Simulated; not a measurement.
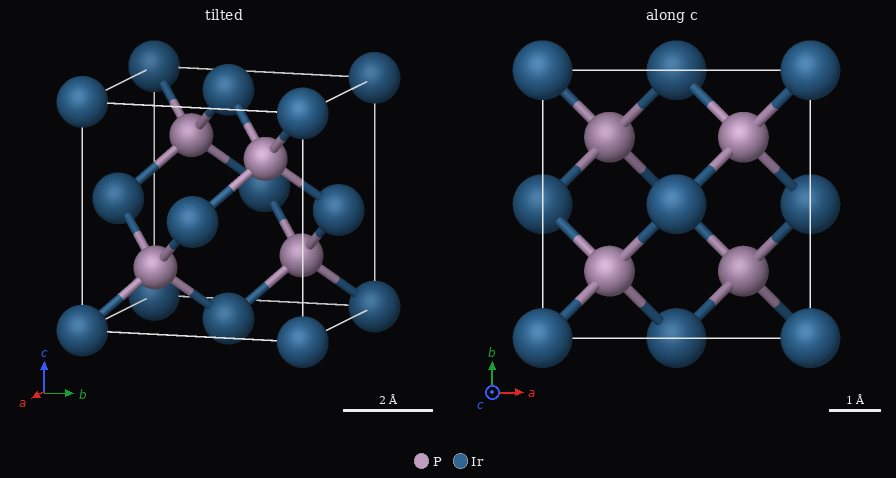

Ball-and-stick representation of a periodic structure, projected slightly off an axis and along the c axis. The conventional unit cell is outlined; an atom on or near a face, edge or corner is repeated at each equivalent position. Cell: a = 5.25 Å, b = 5.25 Å, c = 5.25 Å, α = 90.00°, β = 90.00°, γ = 90.00°.

Starting structure: a structure type filled with these elements by a generator (whether the compound takes this form wasn't checked). Earlier steps of the study, as a rule a relaxation of our own, may have changed the cell and positions, so they can lie some per cent off the listed ones. A calculation with the program used it as input.

### Describe the arrangement of the atoms.

Chemical formula PIr. Its lattice is face-centred cubic, its space group F-43m (No. 216). The structure type is zinc blende (sphalerite type). In the cell are 4 P, 4 Ir, which makes 4 formula units. About every P there are four Ir in a tetrahedral arrangement at about 2.3 Å. Ir is linked to four P in a tetrahedral arrangement at about 2.3 Å. The bonds build a three-dimensional framework.

Level of theory: DFT PBE, scalar-relativistic, plane waves, PAW. Settings were cutoff 420 eV, k-points about 0.12 Å⁻¹ apart, Gaussian smearing of 0.1 eV, no spin polarisation.

### Predict the gap.

A metal: bands cross the Fermi level.

### How are the electrons shared out in a Bader analysis?

P +0.27 e; Ir -0.27 e.

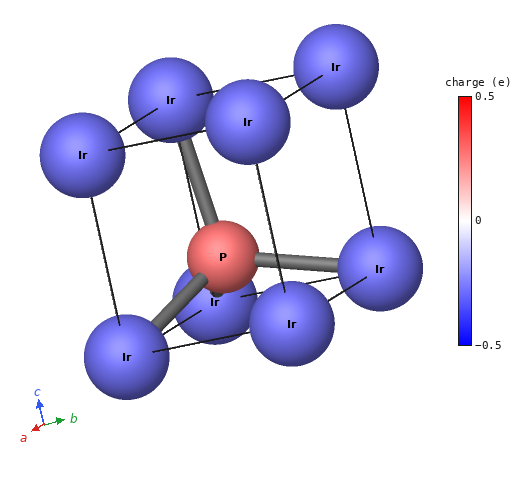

The atoms coloured by those charges. The run's cell of 2 atoms is drawn, so axes and origin can differ from the first picture.

### Is this an equilibrium geometry for the method given?

Yes. All forces vanish to within 0.01 eV/Å. The pressure is 0.0 GPa, close to zero.

The PBE single point behind this (2 atoms in its input) took 81 s of wall time on one thread of Arm Neoverse N1, with a peak memory of 0.4 GiB. Launch command: `dft run input.yaml --threads 1 --pin off --max-ram 2560MiB --backend cpu --events-out ev --progress --plain --runs-dir out`. The host was shared, so the time is rough. The program was a development build.
